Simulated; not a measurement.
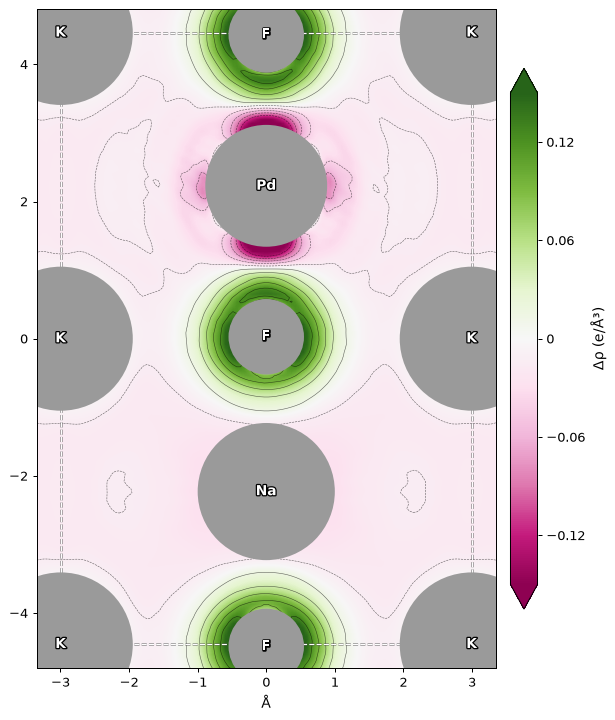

Figure 1: K$_{2}$NaPdF$_{6}$. Deformation density (self-consistent density less superposed neutral spherical atoms): a map on the (100) plane of the conventional cell, with grey discs over the atomic cores. Cores are masked to 1.0 Å (K), 1.0 Å (Na), 0.9 Å (Pd) and 0.6 Å (F).

Space group I4/mmm; not relaxed (largest force 0.4 eV/Å); the calculation finds a residual pressure of about −4 GPa at this fixed cell; spin-polarised. Net moment 1.0 μB in the 10-atom cell of the calculation; other magnetic orders weren't tried. The cell comes from a database of computed structures, not from a measurement.

All numbers below come from an electronic-structure code, DFT r2SCAN, scalar-relativistic, plane waves, PAW.

In a PAW calculation such maps are meaningful between the atoms, not at the nuclei.

### Read the map: where is density gained and where lost?

F–Pd (1.99 Å): Δρ is −0.16 e/Å³ at the midpoint (close to a masked core, so read it with care) (this contact isn't in the plane drawn).
- F–Na (2.25 Å): Δρ is −0.005 e/Å³ at the midpoint (close to a masked core, so read it with care).
- F–K (3.00 Å): Δρ is −0.009 e/Å³ at the midpoint, so little or no bond charge builds up halfway.
- Over the whole cell, outside the masked cores, the largest gain lies at the edge of the masked core of F, and the largest loss lies at the edge of the masked core of Pd.
- In all about 0.24 e an atom is rearranged against the free atoms.
- Bader charges: K +0.92, Na +0.91, Pd +1.58 and F −0.78 to −0.69 e.

The run took 2.5 min on 2 threads of Arm Neoverse N1, with other jobs on the host, peak memory 1.1 GiB.
